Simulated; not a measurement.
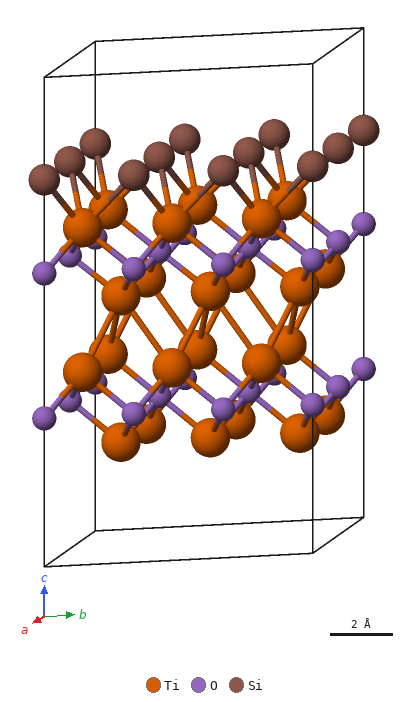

Fig. 1: The input geometry (ball-and-stick view of the 2 × 3 repeat of the cell, with the vacuum cut short, seen slightly off an axis). An atom can appear more than once, as a periodic image.

# Geometry relaxation of Ti4SiO2 (part 1 of 2)

- system: Ti4SiO2 (slab, 7 atoms in the cell)
- method: DFT PBE, scalar-relativistic, plane waves, PAW, PAW set soft_1, no spin polarisation

The structure derives from an entry of the Crystallography Open Database. The input holds or restrains some coordinates. Forces given for the steps count only the free coordinates.

**Log**
```
Engine: dft, aarch64-unknown-linux-gnu
Pseudopotentials: kind: paw
Pseudopotential: Ti, paw, valence charge 12, recommended cutoff 420 eV (normal), [file]
Pseudopotential: O, paw, valence charge 6, recommended cutoff 420 eV (normal), [file]
Pseudopotential: Si, paw, valence charge 4, recommended cutoff 420 eV (normal), [file]
Functional definition: PBE
  parameter kappa = 0.804
  parameter beta = 0.06672455060314922
  exchange = pbe_x(kappa = kappa, mu = beta*pi^2/3)
  correlation = pbe_c(beta = beta)
Crystal: 7 atoms, lattice volume = 175.438 Å³
Basis set: ecut = 420 eV, 3341 PW (Γ), exchange–correlation on 40×40×320 points (8 copies of the dense FFT grid, shifted against one another)
Bands: 39, of which v1, the nominal top of the filled ones, is band 32 counted from 1 (31 counted from 0)
Symmetry: 6 space group operations
Space group: P3m1 (ITA 156), of the structure as read, at distance tolerance 5.6e-5 Å
k-points: 12 of 81 (time reversal used)
Non-local potential: Ti, projectors of the file, l = 0: 3, l = 1: 2, l = 2: 3, l = 3: 1
Non-local potential: O, projectors of the file, l = 0: 2, l = 1: 2, l = 2: 1
Non-local potential: Si, projectors of the file, l = 0: 2, l = 1: 2, l = 2: 1
PAW form: soft (Blöchl's): semilocal exchange-correlation on the pseudo side does not see the compensation charge
PAW one-centre angular grid: Ti, 590 points (default); XC on 64 Gauss nodes
PAW one-centre angular grid: O, 110 points (default); XC on 64 Gauss nodes
PAW one-centre angular grid: Si, 110 points (default); XC on 64 Gauss nodes
Initial density: superposition of atomic densities (neutral atoms: chi_scale 0, normalization atom)
Initial wavefunctions: pseudopotential atomic-orbital guess
Functional: x = pbe(κ = 0.804, μ = 0.2195149727645171), c = pbe(β = 0.06672455060314922)
SCF iter   1: F=—  HF=-11777.032657 eV  |F-HF|=—  |Δ(HF+E_count)|=         —  Δρ=8.39e-2  dr2=7.01e1  ethr=3.10e-3  p=-0.000 e·Å  D=-4.28e-7 V/Å  ΔV_dip=0.00 eV  dr2_dipole=6.81e0  V_vac-E_F(+/−)=7.39/7.39 eV  ⟨swp⟩=8.0  Hψ=2332  notcnv=0
efield: sawtooth ramp at fractional position 0.8558 (placed from the atoms, in the widest stretch of the axis that holds none; the zero of the levels goes with the place), width 0.0400; the density the first Hamiltonian is built on has a dipole p = -0.000 e·Å; the dipole correction subtracts the counter field D = -4.28e-7 V/Å, which shifts the + side's vacuum level by +0.00 eV against the − side's; the planar-averaged density in the ramp window peaks in size at 1.3e-6 e/Å³
preconditioner: auto → LDOS  [metal: Δε(μ)=0.028 eV  Ē_g=6.447 eV  σ=0.100 eV  W_gap=0.16  n_scr=16 (ndim 8)  ℏωp=14.8 eV  f_vac=0.427  D(μ)=6.81/eV (n_scr^D=60)  β→1.0]
SCF iter   2: F=—  HF=-11774.185656 eV  |F-HF|=—  |Δ(HF+E_count)|=    2.85e0  Δρ=5.44e-2  dr2=2.62e1  ethr=3.10e-3  p=0.004 e·Å  D=4.56e-3 V/Å  ΔV_dip=-0.10 eV  dr2_dipole=7.39e-2  V_vac-E_F(+/−)=4.08/4.19 eV  ⟨swp⟩=5.0  Hψ=1345  notcnv=0  defer=8
SCF iter   3: F=—  HF=-11772.669595 eV  |F-HF|=—  |Δ(HF+E_count)|=    1.52e0  Δρ=1.25e-2  dr2=2.27e0  ethr=3.10e-3  p=-0.024 e·Å  D=-2.51e-2 V/Å  ΔV_dip=0.57 eV  dr2_dipole=1.38e0  V_vac-E_F(+/−)=5.62/5.05 eV  ⟨swp⟩=4.5  Hψ=1242  notcnv=0  defer=20
SCF iter   4: F=—  HF=-11772.607064 eV  |F-HF|=—  |Δ(HF+E_count)|=   6.25e-2  Δρ=9.02e-3  dr2=1.73e0  ethr=3.10e-3  p=-0.016 e·Å  D=-1.63e-2 V/Å  ΔV_dip=0.37 eV  dr2_dipole=1.51e0  V_vac-E_F(+/−)=5.41/5.04 eV  ⟨swp⟩=2.2  Hψ=570  notcnv=0  defer=16
SCF iter   5: F=—  HF=-11772.601966 eV  |F-HF|=—  |Δ(HF+E_count)|=   5.10e-3  Δρ=5.57e-3  dr2=2.05e-1  ethr=2.71e-3  p=-0.019 e·Å  D=-1.95e-2 V/Å  ΔV_dip=0.44 eV  dr2_dipole=1.24e-1  V_vac-E_F(+/−)=5.34/4.90 eV  ⟨swp⟩=2.2  Hψ=537  notcnv=0  defer=15
SCF iter   6: F=—  HF=-11772.588413 eV  |F-HF|=—  |Δ(HF+E_count)|=   1.36e-2  Δρ=2.34e-3  dr2=7.67e-2  ethr=3.20e-4  p=-0.023 e·Å  D=-2.33e-2 V/Å  ΔV_dip=0.53 eV  dr2_dipole=4.44e-2  V_vac-E_F(+/−)=5.34/4.81 eV  ⟨swp⟩=2.0  Hψ=651  notcnv=0  defer=15
SCF iter   7: F=—  HF=-11772.588310 eV  |F-HF|=—  |Δ(HF+E_count)|=   1.03e-4  Δρ=1.10e-3  dr2=3.27e-2  ethr=1.20e-4  p=-0.022 e·Å  D=-2.31e-2 V/Å  ΔV_dip=0.53 eV  dr2_dipole=2.13e-2  V_vac-E_F(+/−)=5.31/4.78 eV  ⟨swp⟩=1.6  Hψ=527  notcnv=0  defer=15
SCF iter   8: F=—  HF=-11772.588070 eV  |F-HF|=—  |Δ(HF+E_count)|=   2.40e-4  Δρ=4.16e-4  dr2=3.03e-3  ethr=5.12e-5  p=-0.022 e·Å  D=-2.30e-2 V/Å  ΔV_dip=0.52 eV  dr2_dipole=2.07e-3  V_vac-E_F(+/−)=5.29/4.77 eV  ⟨swp⟩=1.7  Hψ=502  notcnv=0  defer=15
SCF iter   9: F=—  HF=-11772.588034 eV  |F-HF|=—  |Δ(HF+E_count)|=   3.58e-5  Δρ=1.40e-4  dr2=1.56e-4  ethr=4.73e-6  p=-0.022 e·Å  D=-2.28e-2 V/Å  ΔV_dip=0.52 eV  dr2_dipole=7.87e-5  V_vac-E_F(+/−)=5.27/4.75 eV  ⟨swp⟩=1.9  Hψ=617  notcnv=0  defer=15
SCF iter  10: F=—  HF=-11772.588037 eV  |F-HF|=—  |Δ(HF+E_count)|=   2.34e-6  Δρ=8.61e-5  dr2=1.96e-4  ethr=2.43e-7  p=-0.022 e·Å  D=-2.27e-2 V/Å  ΔV_dip=0.52 eV  dr2_dipole=1.26e-4  V_vac-E_F(+/−)=5.27/4.75 eV  ⟨swp⟩=2.1  Hψ=615  notcnv=0  defer=15
SCF iter  11: F=-11772.588026 eV  HF=-11772.588037 eV  |F-HF|=1.08e-5  |Δ(HF+E_count)|=   3.81e-7  Δρ=3.79e-5  dr2=9.71e-6  ethr=2.44e-8  p=-0.022 e·Å  D=-2.27e-2 V/Å  ΔV_dip=0.52 eV  dr2_dipole=2.50e-6  V_vac-E_F(+/−)=5.26/4.75 eV  ⟨swp⟩=16.2  Hψ=2417  notcnv=0
SCF 1 converged in 11 iterations: F = -11772.588026 eV  dr2 = 9.71e-6
  greatest PAW one-centre occupation: 0.999 electrons in one spin orbital (limit 2), on the Ti atom at site 2 (counted from 0), in its partial waves of l = 0
relax step   1: F+E_penalty+E_count = -11772.58802630 eV  Δ(F+E_penalty+E_count) = +0.000e0 eV  max|allowed force component| = 2.295e0 eV/Å  Δτ_max = 0.0000 Å  (11 SCF iters, dr2 threshold 1.56e-5 eV, accepted)
Initial density: handed on by an earlier stage of this run
Initial wavefunctions: those handed on with the density
iter 1 solved again at ethr=1.93e-3 eV; its pass at ethr=3.10e-3 eV (dr2=1.23e0 eV) is discarded
SCF iter   1: F=—  HF=-11772.910833 eV  |F-HF|=—  |Δ(HF+E_count)|=         —  Δρ=7.87e-3  dr2=7.70e-1  ethr=1.93e-3  p=-0.022 e·Å  D=-2.27e-2 V/Å  ΔV_dip=0.52 eV  dr2_dipole=5.81e-2  V_vac-E_F(+/−)=5.24/4.73 eV  ⟨swp⟩=1.1  Hψ=1518  notcnv=0  defer=12
efield: sawtooth ramp at fractional position 0.8558 (handed on by an earlier solve), width 0.0400; the density the first Hamiltonian is built on has a dipole p = -0.022 e·Å; the dipole correction subtracts the counter field D = -2.27e-2 V/Å, which shifts the + side's vacuum level by +0.52 eV against the − side's; the planar-averaged density in the ramp window peaks in size at 4.7e-6 e/Å³
preconditioner: auto → LDOS  [metal: Δε(μ)=0.037 eV  Ē_g=5.323 eV  σ=0.100 eV  W_gap=0.20  n_scr=16 (ndim 8)  ℏωp=14.8 eV  f_vac=0.429  D(μ)=9.55/eV (n_scr^D=112)  β→1.0]
SCF iter   2: F=—  HF=-11772.885794 eV  |F-HF|=—  |Δ(HF+E_count)|=   2.50e-2  Δρ=5.13e-3  dr2=2.38e-1  ethr=1.20e-3  p=-0.022 e·Å  D=-2.30e-2 V/Å  ΔV_dip=0.53 eV  dr2_dipole=1.24e-2  V_vac-E_F(+/−)=5.26/4.73 eV  ⟨swp⟩=1.8  Hψ=497  notcnv=0  defer=12
SCF iter   3: F=—  HF=-11772.878361 eV  |F-HF|=—  |Δ(HF+E_count)|=   7.43e-3  Δρ=2.48e-3  dr2=4.79e-2  ethr=3.73e-4  p=-0.025 e·Å  D=-2.53e-2 V/Å  ΔV_dip=0.58 eV  dr2_dipole=1.55e-3  V_vac-E_F(+/−)=5.31/4.73 eV  ⟨swp⟩=2.1  Hψ=626  notcnv=0  defer=12
SCF iter   4: F=—  HF=-11772.873831 eV  |F-HF|=—  |Δ(HF+E_count)|=   4.53e-3  Δρ=1.62e-3  dr2=3.06e-2  ethr=7.48e-5  p=-0.027 e·Å  D=-2.76e-2 V/Å  ΔV_dip=0.63 eV  dr2_dipole=1.54e-2  V_vac-E_F(+/−)=5.36/4.73 eV  ⟨swp⟩=2.7  Hψ=810  notcnv=0  defer=13
SCF iter   5: F=—  HF=-11772.872751 eV  |F-HF|=—  |Δ(HF+E_count)|=   1.08e-3  Δρ=5.91e-4  dr2=3.77e-3  ethr=4.78e-5  p=-0.028 e·Å  D=-2.87e-2 V/Å  ΔV_dip=0.66 eV  dr2_dipole=2.12e-3  V_vac-E_F(+/−)=5.38/4.73 eV  ⟨swp⟩=1.8  Hψ=537  notcnv=0  defer=13
SCF iter   6: F=—  HF=-11772.872547 eV  |F-HF|=—  |Δ(HF+E_count)|=   2.05e-4  Δρ=1.23e-4  dr2=1.54e-4  ethr=5.89e-6  p=-0.029 e·Å  D=-2.95e-2 V/Å  ΔV_dip=0.67 eV  dr2_dipole=1.15e-4  V_vac-E_F(+/−)=5.40/4.73 eV  ⟨swp⟩=1.9  Hψ=562  notcnv=0  defer=13
SCF iter   7: F=-11772.872544 eV  HF=-11772.872548 eV  |F-HF|=3.96e-6  |Δ(HF+E_count)|=   1.42e-6  Δρ=3.00e-5  dr2=4.48e-6  ethr=1.56e-7  p=-0.029 e·Å  D=-2.98e-2 V/Å  ΔV_dip=0.68 eV  dr2_dipole=1.40e-6  V_vac-E_F(+/−)=5.41/4.73 eV  ⟨swp⟩=14.2  Hψ=2466  notcnv=0
SCF 2 converged in 7 iterations: F = -11772.872544 eV  dr2 = 4.48e-6
relax step   2: F+E_penalty+E_count = -11772.87254400 eV  Δ(F+E_penalty+E_count) = -2.845e-1 eV  max|allowed force component| = 7.128e-1 eV/Å  Δτ_max = 0.1950 Å  (7 SCF iters, dr2 threshold 1.00e-4 eV, accepted)
iter 1 solved again at ethr=1.48e-3 eV; its pass at ethr=3.10e-3 eV (dr2=9.45e-1 eV) is discarded
SCF iter   1: F=—  HF=-11772.926675 eV  |F-HF|=—  |Δ(HF+E_count)|=         —  Δρ=5.28e-3  dr2=7.24e-1  ethr=1.48e-3  p=-0.029 e·Å  D=-2.98e-2 V/Å  ΔV_dip=0.68 eV  dr2_dipole=3.78e-1  V_vac-E_F(+/−)=5.38/4.70 eV  ⟨swp⟩=1.0  Hψ=1406  notcnv=0  defer=17
efield: sawtooth ramp at fractional position 0.8558 (handed on by an earlier solve), width 0.0400; the density the first Hamiltonian is built on has a dipole p = -0.029 e·Å; the dipole correction subtracts the counter field D = -2.98e-2 V/Å, which shifts the + side's vacuum level by +0.68 eV against the − side's; the planar-averaged density in the ramp window peaks in size at 4.5e-6 e/Å³
preconditioner: auto → LDOS  [metal: Δε(μ)=0.015 eV  Ē_g=5.318 eV  σ=0.100 eV  W_gap=0.09  n_scr=16 (ndim 8)  ℏωp=14.8 eV  f_vac=0.424  D(μ)=10.10/eV (n_scr^D=112)  β→1.0]
SCF iter   2: F=—  HF=-11772.919970 eV  |F-HF|=—  |Δ(HF+E_count)|=   6.70e-3  Δρ=2.69e-3  dr2=6.03e-2  ethr=1.13e-3  p=-0.027 e·Å  D=-2.81e-2 V/Å  ΔV_dip=0.64 eV  dr2_dipole=5.27e-4  V_vac-E_F(+/−)=5.36/4.72 eV  ⟨swp⟩=1.5  Hψ=457  notcnv=0  defer=17
SCF iter   3: F=—  HF=-11772.916645 eV  |F-HF|=—  |Δ(HF+E_count)|=   3.33e-3  Δρ=1.27e-3  dr2=1.46e-2  ethr=9.42e-5  p=-0.028 e·Å  D=-2.88e-2 V/Å  ΔV_dip=0.66 eV  dr2_dipole=1.25e-3  V_vac-E_F(+/−)=5.37/4.72 eV  ⟨swp⟩=2.0  Hψ=594  notcnv=0  defer=17
SCF iter   4: F=—  HF=-11772.915885 eV  |F-HF|=—  |Δ(HF+E_count)|=   7.60e-4  Δρ=8.65e-4  dr2=8.36e-3  ethr=2.28e-5  p=-0.029 e·Å  D=-2.96e-2 V/Å  ΔV_dip=0.68 eV  dr2_dipole=3.46e-3  V_vac-E_F(+/−)=5.39/4.72 eV  ⟨swp⟩=2.0  Hψ=659  notcnv=0  defer=17
SCF iter   5: F=—  HF=-11772.915589 eV  |F-HF|=—  |Δ(HF+E_count)|=   2.97e-4  Δρ=2.71e-4  dr2=8.22e-4  ethr=1.31e-5  p=-0.029 e·Å  D=-3.02e-2 V/Å  ΔV_dip=0.69 eV  dr2_dipole=2.32e-4  V_vac-E_F(+/−)=5.40/4.71 eV  ⟨swp⟩=2.0  Hψ=512  notcnv=0  defer=17
SCF iter   6: F=—  HF=-11772.915531 eV  |F-HF|=—  |Δ(HF+E_count)|=   5.77e-5  Δρ=6.99e-5  dr2=5.47e-5  ethr=1.28e-6  p=-0.030 e·Å  D=-3.07e-2 V/Å  ΔV_dip=0.70 eV  dr2_dipole=2.87e-6  V_vac-E_F(+/−)=5.42/4.71 eV  ⟨swp⟩=2.0  Hψ=602  notcnv=0  defer=17
SCF iter   7: F=-11772.915526 eV  HF=-11772.915530 eV  |F-HF|=3.88e-6  |Δ(HF+E_count)|=   1.27e-6  Δρ=1.97e-5  dr2=2.80e-6  ethr=4.96e-8  p=-0.030 e·Å  D=-3.09e-2 V/Å  ΔV_dip=0.71 eV  dr2_dipole=1.68e-6  V_vac-E_F(+/−)=5.42/4.71 eV  ⟨swp⟩=16.3  Hψ=2340  notcnv=0
SCF 3 converged in 7 iterations: F = -11772.915526 eV  dr2 = 2.80e-6
relax step   3: F+E_penalty+E_count = -11772.91552572 eV  Δ(F+E_penalty+E_count) = -4.298e-2 eV  max|allowed force component| = 9.751e-3 eV/Å  Δτ_max = 0.1263 Å  (7 SCF iters, dr2 threshold 3.18e-5 eV, accepted)
iter 1 solved again at ethr=3.07e-9 eV; its pass at ethr=3.10e-3 eV (dr2=1.97e-6 eV) is discarded
SCF iter   1: F=—  HF=-11772.915533 eV  |F-HF|=—  |Δ(HF+E_count)|=         —  Δρ=1.90e-5  dr2=1.95e-6  ethr=3.07e-9  p=-0.030 e·Å  D=-3.09e-2 V/Å  ΔV_dip=0.71 eV  dr2_dipole=9.67e-7  V_vac-E_F(+/−)=5.42/4.71 eV  ⟨swp⟩=1.0  Hψ=1224  notcnv=0
efield: sawtooth ramp at fractional position 0.8558 (handed on by an earlier solve), width 0.0400; the density the first Hamiltonian is built on has a dipole p = -0.030 e·Å; the dipole correction subtracts the counter field D = -3.09e-2 V/Å, which shifts the + side's vacuum level by +0.71 eV against the − side's; the planar-averaged density in the ramp window peaks in size at 4.5e-6 e/Å³
preconditioner: auto → LDOS  [metal: Δε(μ)=0.013 eV  Ē_g=5.296 eV  σ=0.100 eV  W_gap=0.08  n_scr=16 (ndim 8)  ℏωp=14.8 eV  f_vac=0.424  D(μ)=10.06/eV (n_scr^D=112)  β→1.0]
SCF iter   2: F=—  HF=-11772.915530 eV  |F-HF|=—  |Δ(HF+E_count)|=   2.78e-6  Δρ=1.12e-5  dr2=4.42e-7  ethr=3.05e-9  p=-0.030 e·Å  D=-3.09e-2 V/Å  ΔV_dip=0.71 eV  dr2_dipole=1.19e-7  V_vac-E_F(+/−)=5.42/4.71 eV  ⟨swp⟩=2.0  Hψ=537  notcnv=0
SCF iter   3: F=—  HF=-11772.915530 eV  |F-HF|=—  |Δ(HF+E_count)|=   4.12e-8  Δρ=6.41e-6  dr2=1.85e-7  ethr=1.56e-10  p=-0.030 e·Å  D=-3.10e-2 V/Å  ΔV_dip=0.71 eV  dr2_dipole=3.96e-8  V_vac-E_F(+/−)=5.42/4.71 eV  ⟨swp⟩=6.4  Hψ=1906  notcnv=0
SCF iter   4: F=-11772.915530 eV  HF=-11772.915530 eV  |F-HF|=4.37e-9  |Δ(HF+E_count)|=  8.39e-10  Δρ=1.38e-6  dr2=5.38e-9  ethr=1.56e-10  p=-0.030 e·Å  D=-3.10e-2 V/Å  ΔV_dip=0.71 eV  dr2_dipole=9.87e-11  V_vac-E_F(+/−)=5.42/4.71 eV  ⟨swp⟩=5.2  Hψ=1546  notcnv=0
SCF 4 converged in 4 iterations: F = -11772.915530 eV  dr2 = 5.38e-9
relax step   4: F+E_penalty+E_count = -11772.91552985 eV  Δ(F+E_penalty+E_count) = -4.124e-6 eV  max|allowed force component| = 9.895e-3 eV/Å  Δτ_max = 0.0000 Å  (4 SCF iters, accepted)
```

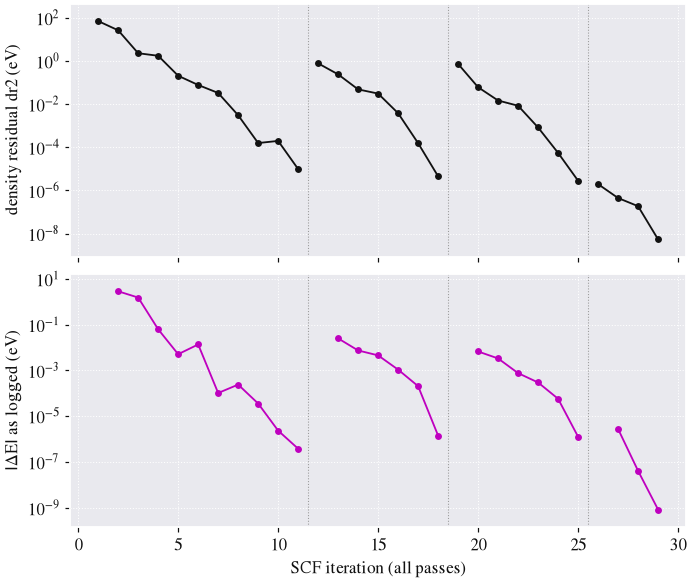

Fig. 2: Convergence of the self-consistent field: density residual dr2 and size of the energy change against the SCF iteration. The dotted lines part the SCF passes of the relaxation: geometry steps, rejected trials and re-solves on a re-selected basis. The passes take 11, 7, 7 and 4 iterations.

Timing: the PBE relaxation behind this (7 atoms in its input) took 18 s on 2 threads of Arm Neoverse V2, with a peak memory of 0.42 GiB. The command was `dft run input.yaml --threads 2 --pin off --max-ram 6144MiB --backend cpu --events-out ev --progress --plain --runs-dir out`. The host was shared, and the program was a development build.
